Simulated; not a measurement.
# Magnetic order in a calculation of Mn₃InC

Mn₃InC, cubic, space group Pm3̄m (No. 221). Collinear spins, PBE. Red arrows stand for moments up, blue ones for moments down; the arrows' direction in space is only a way to draw them. Other atoms are drawn small. Thin lines mark a cell that repeats in the calculation.

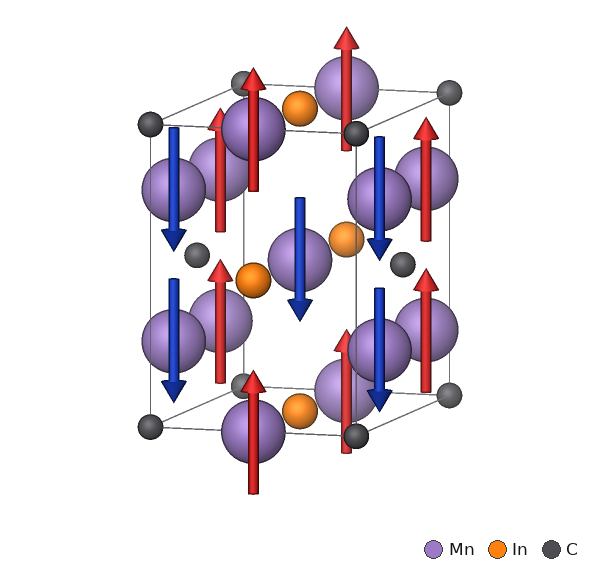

The Mn atoms carry 1.71 to 2.20 μB each, as the program attributes them to the atoms. Counted once each, as many moments point up as down, so the order is antiferromagnetic; the picture shows some atoms more than once. Seen from any one Mn atom, of the 8 Mn at 2.79 Å, 4 are parallel and 4 antiparallel; of the 6 Mn at 3.95 Å, 2 are parallel and 4 antiparallel; of the 16 Mn at 4.84 Å, 8 are parallel and 8 antiparallel. Whether this order is the lowest in energy takes runs of other orders to tell.

Cost of the run (SCF, PBE, spin-polarised, Mn3InC, 10 atoms, k-mesh 8×4×8, cutoff 420 eV): 32 s of wall time on 4 threads of Arm Neoverse V1, shared host.
